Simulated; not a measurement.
# Na_La in La₂O₃ by PBEsol and r²SCAN

Na on a La site (Na_La) in La₂O₃ (P3̄m1), in a supercell of 90 atoms, run with PBEsol and with r²SCAN, both on PBEsol geometries, the first with 2 × 2 × 2 k-points, the second with 1 × 1 × 1 k-points. Chemical potentials are those of the pure elements in each functional. For La that is the La-rich limit. Other conditions shift all charge states alike, by an amount that depends on the compounds of Na too. Each panel has its own valence edge at zero. The table lists the levels that lie inside the gap in both.

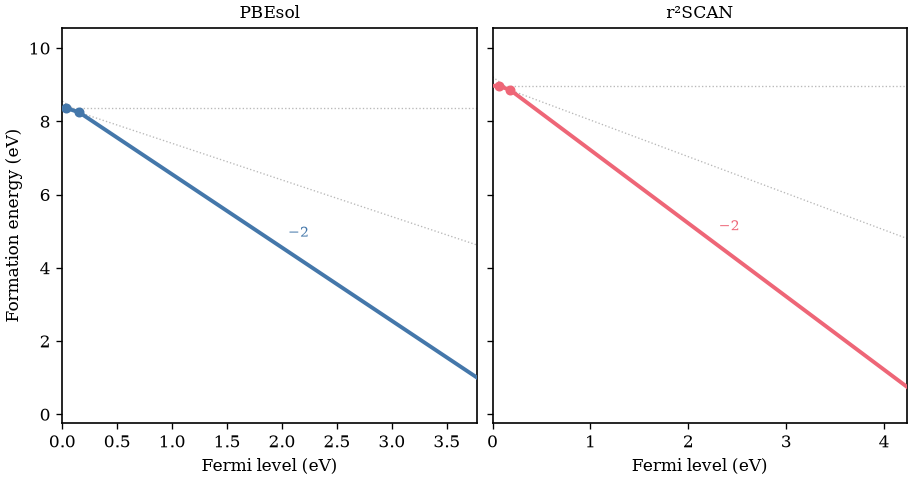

```
level above the valence edge (eV)  PBEsol  r²SCAN
                          ε(0/−1)    0.04    0.06
                         ε(−1/−2)    0.15    0.18
                              gap    3.77    4.23
```

The gap opens from 3.77 eV in PBEsol to 4.23 eV in r²SCAN. Through the gap the lowest state goes 0 → −1 → −2 in both. Of the levels inside both gaps, counted from each one's valence edge, ε(−1/−2) moves the most, up by 0.03 eV. Under these conditions the neutral defect costs 8.36 eV in PBEsol and 8.97 eV in r²SCAN. The k-points differ too, so differences of a tenth of an eV needn't come from the functional. Charge states from 0 to −2 were run. Levels within about 0.2 eV of a band edge can't be told from shallow ones in a cell of 90 atoms. Dotted lines continue the other charge states.

Values given without a source come from calculations.

Measured cost of this study's runs, whether or not they are used above, all on 4 threads of Arm Neoverse V2, shared host:

| run | level | formula | atoms | charge | k-mesh | cutoff | runs | wall time |
| --- | --- | --- | --- | --- | --- | --- | --- | --- |
| relaxation of atoms | PBEsol | NaLa35O54 | 90 | -2 to 0 | 1×1×1 | 420 eV | 2 | 4.4 to 8.6 min each |
| relaxation of atoms | PBEsol, spin-polarised | NaLa35O54 | 90 | -1 to 0 | 1×1×1 | 420 eV | 2 | 15 to 24 min each |
| relaxation of atoms | PBEsol | La2O3 | 90 | 0 | 1×1×1 | 420 eV | 1 | 48 s |
| SCF and bands | PBEsol | La2O3 | 5 | 0 | 8×8×5 | 420 eV | 2 | 4.4 s each |
| SCF, from a saved state | PBEsol | NaLa35O54 | 90 | -2 to 0 | 2×2×2 | 420 eV | 4 | 5.3 to 6.6 min each |
| SCF and fields at the nuclei, from a saved state | PBEsol, spin-polarised | NaLa35O54 | 90 | -1 to 0 | 2×2×2 | 420 eV | 2 | 17 to 19 min each |
| SCF | PBEsol | La2O3 | 90 | 0 | 2×2×2 | 420 eV | 1 | 1.9 min |
| place-levels (post-processing) | PBEsol | NaLa35O54 | 90 | 0 | – | – | 1 | 0.44 s |
| SCF | r2SCAN | NaLa35O54 | 90 | -2 to 0 | 1×1×1 | 500 eV | 2 | 1.9 to 2.8 min each |
| SCF | r2SCAN, spin-polarised | NaLa35O54 | 90 | -1 to 0 | 1×1×1 | 500 eV | 2 | 5.5 min each |
| SCF and bands | r2SCAN | La2O3 | 5 | 0 | 3×3×2 | 500 eV | 1 | 20 s |
| place-levels (post-processing) | r2SCAN | NaLa35O54 | 90 | 0 | – | – | 1 | 0.25 s |

Each time is that of one step. Some steps read the files of earlier runs, which need not all be listed here.
